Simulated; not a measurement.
# Geometry relaxation, with input and output: NaGdO₂ (part 1 of 3)

NaGdO₂ (I4₁/amd, 8 atoms in the cell), computed with DFT PBEsol+U, scalar-relativistic, plane waves, PAW, Ueff = 6 eV on Gd f, spin-polarised.

The structure derives from an entry of the Crystallography Open Database. Figures and captions count atoms from 1; the log counts them from 0 in places.

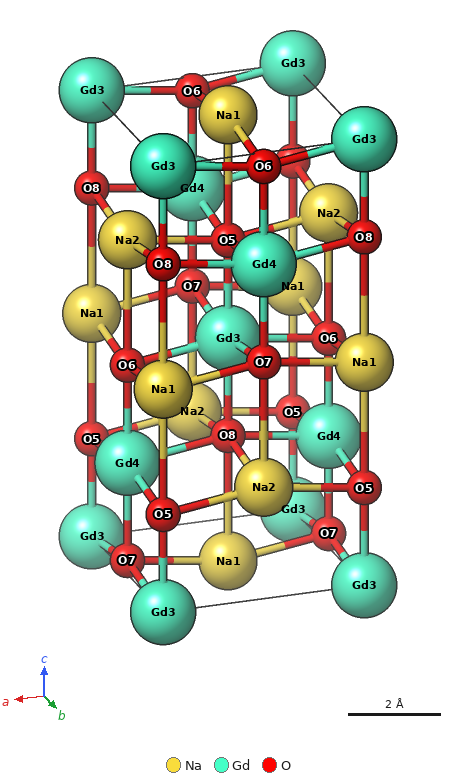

**Figure 1.** The input geometry (ball-and-stick view of the cell 2 times as large as that of the calculation, set on its symmetry axes, seen at an oblique angle; atoms are numbered from 1 in the order of the input). An atom can appear more than once, as a periodic image.

**Results in brief**

```json
{"quantity": "outcome", "value": "converged"}
{"quantity": "space group (tolerance 0.01 Å)", "value": "I4₁/amd (141)"}
{"quantity": "electrons treated", "value": "78"}
{"quantity": "free energy", "value": "−23662.5491 eV"}
{"quantity": "Fermi energy", "value": "10.357 eV"}
{"quantity": "gap on the k-point mesh", "value": "3.55 eV"}
{"quantity": "net moment of the cell", "value": "14.00 μB"}
{"quantity": "integrated absolute moment", "value": "14.23 μB"}
{"quantity": "pressure", "value": "−0.01 GPa"}
{"quantity": "final volume", "value": "112.64 Å³"}
{"quantity": "largest force (length of the vector) at the end", "value": "0.001 eV/Å"}
{"quantity": "final cell", "value": "a = 6.183 Å, b = 6.183 Å, c = 6.183 Å, α = 135.97°, β = 135.97°, γ = 64.02°"}
{"quantity": "hardware", "value": "8 threads of Intel Xeon @ 2.90GHz (Ice Lake), 32 GiB of memory available, shared host"}
{"quantity": "wall time", "value": "29 s (CPU time 3.2 min)"}
{"quantity": "peak memory", "value": "1 GiB"}
```

**Notes**

The electronic state found may not be the lowest one. DFT+U on an f shell has many self-consistent states, and spin–orbit coupling is left out here.

**Input**
```yaml
crystal:
  lattice:
    - [-2.33809208, 2.33809208, 5.27702372]
    - [2.33809208, -2.33809208, 5.27702372]
    - [2.33809208, 2.33809208, -5.27702372]
  atoms:
    - { symbol: Na, position: [0.5, 0.5, 0.0] }
    - { symbol: Na, position: [0.25, 0.75, 0.5] }
    - { symbol: Gd, position: [0.0, 0.0, 0.0], spin: 7.54 }
    - { symbol: Gd, position: [0.75, 0.25, 0.5], spin: 7.54 }
    - { symbol: O, position: [0.219, 0.219, 0.0] }
    - { symbol: O, position: [0.969, 0.469, 0.5] }
    - { symbol: O, position: [0.531, 0.031, 0.5] }
    - { symbol: O, position: [0.781, 0.781, 0.0] }
basis:
  ecutwfc: 420
kpoints:
  mp_grid: { grid: [6, 6, 6] }
hamiltonian:
  xc: pbesol
  hubbard: { sites: [{ species: Gd, l: f, u_eff: 6.0 }] }
scf:
  occupations: { method: gaussian, width: 0.02 }
  lower_state_search: "off"
output:
  forces: true
  stress: true
  eigenvalues: true
  populations: true
  hubbard: { sites: [{ species: Gd, l: f }] }
magnetization:
  spin_polarized: true
relax:
  adjacent_minimum: "off"
  f_tol: 0.005
  max_steps: 80
  cell: { stress_tol: 0.05 }
```

Command:
```bash
dft run input.yaml --threads 8 --pin off --max-ram 14336MiB --backend cpu --events-out ev --progress --plain --runs-dir out
```

**The program's output**
```
Na: projections on atomic orbitals take those of the free atom [He] 2s2 2p6 3s1, of charge +0.00 (hamiltonian.pseudopotentials.projection_atoms); the dataset's partial waves leave at most 1.8e-8 of an orbital's norm unspanned inside its sphere
Gd: projections on atomic orbitals take those of the free atom [Kr 4d10] 4f7 5s2 5p6 5d1 6s2, of charge +0.00 (hamiltonian.pseudopotentials.projection_atoms); the dataset's partial waves leave at most 2.5e-4 of an orbital's norm unspanned inside its sphere
O: projections on atomic orbitals take those of the free atom [He] 2s2 2p4, of charge +0.00 (hamiltonian.pseudopotentials.projection_atoms); the dataset's partial waves leave at most 1.9e-8 of an orbital's norm unspanned inside its sphere
Engine: dft, x86_64-unknown-linux-gnu
Pseudopotentials: kind: paw
Pseudopotential: Na, paw, valence charge 9, recommended cutoff 420 eV (normal), Na.paw
Pseudopotential: Gd, paw, valence charge 18, recommended cutoff 420 eV (normal), Gd.paw
Pseudopotential: O, paw, valence charge 6, recommended cutoff 420 eV (normal), O.paw
Functional definition: PBEsol
  exchange = pbesol_x
  correlation = pbesol_c
Crystal: 8 atoms, lattice volume = 115.391 Å³
Basis set: ecut = 420 eV, 2241 PW (Γ), exchange–correlation on 90×90×90 points (8 copies of the dense FFT grid, shifted against one another)
Bands: 56, of which v1, the nominal top of the filled ones, is band 39 counted from 1 (38 counted from 0)
Symmetry: 16 space group operations
Space group: I41/amd (ITA 141), of the structure as read, at distance tolerance 4.9e-5 Å
Magnetic group: BNS 141.551 (UNI 1211), of the structure as read, at distance tolerance 4.9e-5 Å
k-points: 30 of 216
Non-local potential: Na, projectors of the file, l = 0: 3, l = 1: 2, l = 2: 1
Non-local potential: Gd, projectors of the file, l = 0: 3, l = 1: 2, l = 2: 2, l = 3: 3
Non-local potential: O, projectors of the file, l = 0: 2, l = 1: 2, l = 2: 1
PAW form: soft (Blöchl's): semilocal exchange-correlation on the pseudo side does not see the compensation charge
PAW frozen core: Na, regenerated for the run's functional, and the local potential with it (the file was generated under x = pbe(κ = 0.804, μ = 0.2195149727645171), c = pbe(β = 0.06672455060314922))
PAW frozen core: Gd, regenerated for the run's functional, and the local potential with it (the file was generated under x = pbe(κ = 0.804, μ = 0.2195149727645171), c = pbe(β = 0.06672455060314922))
PAW frozen core: O, regenerated for the run's functional, and the local potential with it (the file was generated under x = pbe(κ = 0.804, μ = 0.2195149727645171), c = pbe(β = 0.06672455060314922))
PAW one-centre angular grid: Na, 110 points (default); XC on 64 Gauss nodes
PAW one-centre angular grid: Gd, 590 points (default); XC on 64 Gauss nodes
PAW one-centre angular grid: O, 110 points (default); XC on 64 Gauss nodes
Initial density: superposition of atomic densities (chi_scale 0.1, normalization cell, long waves kept (reshape's long-wave potential 0.00 eV rms))
Starting moments: Σ|m| = 15.08 μB on 2 of 8 sites
Initial wavefunctions: pseudopotential atomic-orbital guess
Functional: x = pbesol(κ = 0.804, μ = 0.12345679012345678), c = pbesol(β = 0.046)
SCF iter   1: F=—  HF=-23657.080771 eV  |F-HF|=—  |Δ(HF+E_count)|=         —  Δρ=1.95e-1 (↑1.93e-1 ↓1.95e-1)  dr2=6.83e0  dr2_m=3.78e1  M=14.000 μB ∫|m|=14.784 μB  β_m=1.00  ethr=3.10e-3  ⟨swp⟩=6.0  Hψ=13614  notcnv=0
preconditioner: auto → Resta (q_TF=auto, 2.556 Å⁻¹)  ε∞=4.3  [insulator: Δε(μ)=2.292 eV  Ē_g=15.891 eV  σ=0.020 eV  W_gap=1.00  n_scr=32 (ndim 8)  ℏωp=28.9 eV  f_vac=0.000  D(μ)=0.00/eV (n_scr^D=0)  ε∞_Penn≈4.3]
spin=Collinear: Resta preconditioning applied to the charge; magnetization (m = ρ↑ − ρ↓) channel mixes plain (no charge-response kernel on spin).
SCF iter   2: F=—  HF=-23650.502326 eV  |F-HF|=—  |Δ(HF+E_count)|=    6.58e0  Δρ=2.81e-2 (↑2.52e-2 ↓2.81e-2)  dr2=1.36e0  dr2_m=3.31e-1  M=14.000 μB ∫|m|=14.380 μB  β_m=1.00  ethr=3.10e-3  ⟨swp⟩=3.0  Hψ=7498  notcnv=0  defer=248
SCF iter   3: F=—  HF=-23656.158750 eV  |F-HF|=—  |Δ(HF+E_count)|=    5.66e0  Δρ=1.25e-2 (↑1.25e-2 ↓9.87e-3)  dr2=5.48e-1  dr2_m=8.17e-3  M=14.000 μB ∫|m|=14.260 μB  β_m=1.00  ethr=1.74e-3  ⟨swp⟩=3.0  Hψ=6733  notcnv=0  defer=250
SCF iter   4: F=—  HF=-23659.569758 eV  |F-HF|=—  |Δ(HF+E_count)|=    3.41e0  Δρ=4.16e-3 (↑4.16e-3 ↓3.29e-3)  dr2=4.75e-2  dr2_m=1.48e-3  M=14.000 μB ∫|m|=14.248 μB  β_m=1.00  ethr=7.03e-4  ⟨swp⟩=3.4  Hψ=6912  notcnv=0  defer=250
SCF iter   5: F=—  HF=-23661.098984 eV  |F-HF|=—  |Δ(HF+E_count)|=    1.53e0  Δρ=2.73e-3 (↑2.73e-3 ↓2.21e-3)  dr2=1.57e-2  dr2_m=8.21e-4  M=14.000 μB ∫|m|=14.244 μB  β_m=0.30  ethr=6.09e-5  ⟨swp⟩=2.5  Hψ=7020  notcnv=0  defer=249
Mixer restart at iter 5: flushing history
spin-set hold released at iteration 5 (site moments contracting): the magnetisation degrees of freedom join the quasi-Newton model from the next iteration; the mixer history was flushed
SCF iter   6: F=—  HF=-23661.815696 eV  |F-HF|=—  |Δ(HF+E_count)|=   7.17e-1  Δρ=2.18e-3 (↑2.18e-3 ↓1.74e-3)  dr2=8.69e-3  dr2_m=1.43e-3  M=14.000 μB ∫|m|=14.240 μB  β_m=0.65  ethr=2.01e-5  ⟨swp⟩=2.6  Hψ=6639  notcnv=0  defer=246
SCF iter   7: F=—  HF=-23662.523765 eV  |F-HF|=—  |Δ(HF+E_count)|=   7.08e-1  Δρ=1.43e-3 (↑1.43e-3 ↓5.71e-4)  dr2=1.40e-3  dr2_m=9.23e-4  M=14.000 μB ∫|m|=14.231 μB  β_m=0.67  ethr=1.11e-5  ⟨swp⟩=3.5  Hψ=7405  notcnv=0  defer=238
SCF iter   8: F=—  HF=-23662.523893 eV  |F-HF|=—  |Δ(HF+E_count)|=   1.28e-4  Δρ=4.13e-4 (↑3.07e-4 ↓4.13e-4)  dr2=3.37e-4  dr2_m=7.11e-5  M=14.000 μB ∫|m|=14.231 μB  β_m=0.69  ethr=1.79e-6  ⟨swp⟩=2.5  Hψ=6548  notcnv=0  defer=236
SCF iter   9: F=—  HF=-23662.524047 eV  |F-HF|=—  |Δ(HF+E_count)|=   1.54e-4  Δρ=2.35e-4 (↑2.35e-4 ↓1.55e-4)  dr2=1.57e-4  dr2_m=1.69e-5  M=14.000 μB ∫|m|=14.231 μB  β_m=0.76  ethr=4.32e-7  ⟨swp⟩=2.2  Hψ=5451  notcnv=0  defer=236
SCF iter  10: F=—  HF=-23662.524112 eV  |F-HF|=—  |Δ(HF+E_count)|=   6.43e-5  Δρ=1.41e-4 (↑1.41e-4 ↓1.12e-4)  dr2=4.67e-5  dr2_m=3.29e-6  M=14.000 μB ∫|m|=14.232 μB  β_m=0.67  ethr=2.02e-7  ⟨swp⟩=2.0  Hψ=4498  notcnv=0  defer=236
SCF iter  11: F=—  HF=-23662.524082 eV  |F-HF|=—  |Δ(HF+E_count)|=   2.95e-5  Δρ=2.88e-5 (↑2.83e-5 ↓2.88e-5)  dr2=7.60e-6  dr2_m=3.26e-9  M=14.000 μB ∫|m|=14.232 μB  β_m=0.84  ethr=5.98e-8  ⟨swp⟩=2.5  Hψ=4949  notcnv=0  defer=233
SCF iter  12: F=—  HF=-23662.524086 eV  |F-HF|=—  |Δ(HF+E_count)|=   4.16e-6  Δρ=7.14e-6 (↑7.00e-6 ↓7.14e-6)  dr2=3.06e-7  dr2_m=2.66e-10  M=14.000 μB ∫|m|=14.232 μB  β_m=0.79  ethr=9.74e-9  ⟨swp⟩=2.1  Hψ=4037  notcnv=0  defer=233
iter 13 did not close the SCF: its close was put off until two iterations running show no level that it waits for move by more than its bar (scf_convergence_deferred on its scf_iter line)
SCF iter  13: F=-23662.524086 eV  HF=-23662.524086 eV  |F-HF|=1.93e-9  |Δ(HF+E_count)|=   5.96e-8  Δρ=1.67e-6 (↑1.42e-6 ↓1.67e-6)  dr2=1.64e-8  dr2_m=3.88e-10  M=14.000 μB ∫|m|=14.232 μB  β_m=0.89  ethr=1.28e-10  ⟨swp⟩=11.4  Hψ=14541  notcnv=0
iter 14 did not close the SCF: its close was put off until two iterations running show no level that it waits for move by more than its bar (scf_convergence_deferred on its scf_iter line)
SCF iter  14: F=-23662.524086 eV  HF=-23662.524086 eV  |F-HF|=6.55e-11  |Δ(HF+E_count)|=   2.41e-9  Δρ=4.65e-7 (↑3.73e-7 ↓4.65e-7)  dr2=7.13e-10  dr2_m=2.76e-11  M=14.000 μB ∫|m|=14.232 μB  β_m=0.95  ethr=2.10e-11  ⟨swp⟩=1.7  Hψ=9094  notcnv=0
SCF iter  15: F=-23662.524086 eV  HF=-23662.524086 eV  |F-HF|=1.46e-11  |Δ(HF+E_count)|=  2.15e-10  Δρ=1.17e-7 (↑9.29e-8 ↓1.17e-7)  dr2=5.30e-11  dr2_m=9.30e-13  M=14.000 μB ∫|m|=14.232 μB  ethr=1.00e-12  ⟨swp⟩=1.0  Hψ=8431  notcnv=0
SCF 1 converged in 15 iterations: F = -23662.524086 eV  dr2 = 5.30e-11
  greatest PAW one-centre occupation: 0.999 electrons in one spin orbital (limit 2), on the Na atom at site 1 (counted from 0), in its partial waves of l = 0
relax step   1: F+E_penalty+E_count = -23662.52408635 eV  Δ(F+E_penalty+E_count) = +0.000e0 eV  max|allowed force component| = 8.891e-2 eV/Å  Δτ_max = 0.0000 Å  P = -2.297 GPa  Ω = 115.391 Å³  (15 SCF iters, dr2 threshold 1.00e-7 eV, accepted)
Crystal: 8 atoms, lattice volume = 112.014 Å³
Basis set: ecut = 420 eV, 2185 PW (Γ), exchange–correlation on 90×90×90 points (8 copies of the dense FFT grid, shifted against one another)
Initial density: handed on by an earlier stage of this run
Starting moments: Σ|m| = 15.08 μB on 2 of 8 sites; this step starts from the density that it was given
Initial wavefunctions: those handed on with the density
iter 1 solved again at ethr=6.28e-6 eV; its pass at ethr=3.10e-3 eV (dr2=4.90e-3 eV) is discarded
SCF iter   1: F=—  HF=-23662.549205 eV  |F-HF|=—  |Δ(HF+E_count)|=         —  Δρ=4.53e-3 (↑3.94e-3 ↓4.53e-3)  dr2=5.02e-3  dr2_m=1.61e-2  M=14.000 μB ∫|m|=14.250 μB  β_m=0.30  ethr=6.28e-6  ⟨swp⟩=2.7  Hψ=15829  notcnv=0
preconditioner: auto → Resta (q_TF=auto, 2.569 Å⁻¹)  ε∞=4.1  [insulator: Δε(μ)=3.585 eV  Ē_g=16.799 eV  σ=0.020 eV  W_gap=1.00  n_scr=32 (ndim 8)  ℏωp=29.4 eV  f_vac=0.044  D(μ)=0.00/eV (n_scr^D=0)  ε∞_Penn≈4.1]
spin=Collinear: Resta preconditioning applied to the charge; magnetization (m = ρ↑ − ρ↓) channel mixes plain (no charge-response kernel on spin).
SCF iter   2: F=—  HF=-23662.551981 eV  |F-HF|=—  |Δ(HF+E_count)|=   2.78e-3  Δρ=3.23e-3 (↑2.90e-3 ↓3.23e-3)  dr2=2.33e-3  dr2_m=8.60e-3  M=14.000 μB ∫|m|=14.246 μB  β_m=0.65  ethr=6.28e-6  ⟨swp⟩=1.8  Hψ=4900  notcnv=0
SCF iter   3: F=—  HF=-23662.555948 eV  |F-HF|=—  |Δ(HF+E_count)|=   3.97e-3  Δρ=4.61e-4 (↑4.61e-4 ↓3.75e-4)  dr2=5.60e-4  dr2_m=3.67e-5  M=14.000 μB ∫|m|=14.233 μB  β_m=0.58  ethr=2.98e-6  ⟨swp⟩=2.0  Hψ=6600  notcnv=0
SCF iter   4: F=—  HF=-23662.555815 eV  |F-HF|=—  |Δ(HF+E_count)|=   1.33e-4  Δρ=1.42e-4 (↑9.89e-5 ↓1.42e-4)  dr2=3.17e-5  dr2_m=7.09e-6  M=14.000 μB ∫|m|=14.231 μB  β_m=0.78  ethr=7.18e-7  ⟨swp⟩=2.0  Hψ=5238  notcnv=0
SCF iter   5: F=—  HF=-23662.555825 eV  |F-HF|=—  |Δ(HF+E_count)|=   9.29e-6  Δρ=3.30e-5 (↑3.30e-5 ↓2.49e-5)  dr2=2.77e-6  dr2_m=4.57e-7  M=14.000 μB ∫|m|=14.229 μB  β_m=0.89  ethr=4.06e-8  ⟨swp⟩=2.0  Hψ=5129  notcnv=0
SCF iter   6: F=-23662.555826 eV  HF=-23662.555826 eV  |F-HF|=1.38e-9  |Δ(HF+E_count)|=   1.14e-6  Δρ=8.61e-6 (↑8.61e-6 ↓8.21e-6)  dr2=2.09e-7  dr2_m=2.06e-8  M=14.000 μB ∫|m|=14.228 μB  ethr=1.03e-9  ⟨swp⟩=6.1  Hψ=13659  notcnv=0
SCF 2 converged in 6 iterations: F = -23662.555826 eV  dr2 = 2.09e-7
relax step   2: F+E_penalty+E_count = -23662.55582572 eV  Δ(F+E_penalty+E_count) = -3.174e-2 eV  max|allowed force component| = 4.988e-2 eV/Å  Δτ_max = 0.0224 Å  P = +0.734 GPa  Ω = 112.014 Å³  energy of the carried Pulay correction = +9.610e-3 eV  (6 SCF iters, dr2 threshold 8.00e-7 eV, accepted)
Crystal: 8 atoms, lattice volume = 112.703 Å³
iter 1 solved again at ethr=3.43e-7 eV; its pass at ethr=3.10e-3 eV (dr2=2.68e-4 eV) is discarded
```
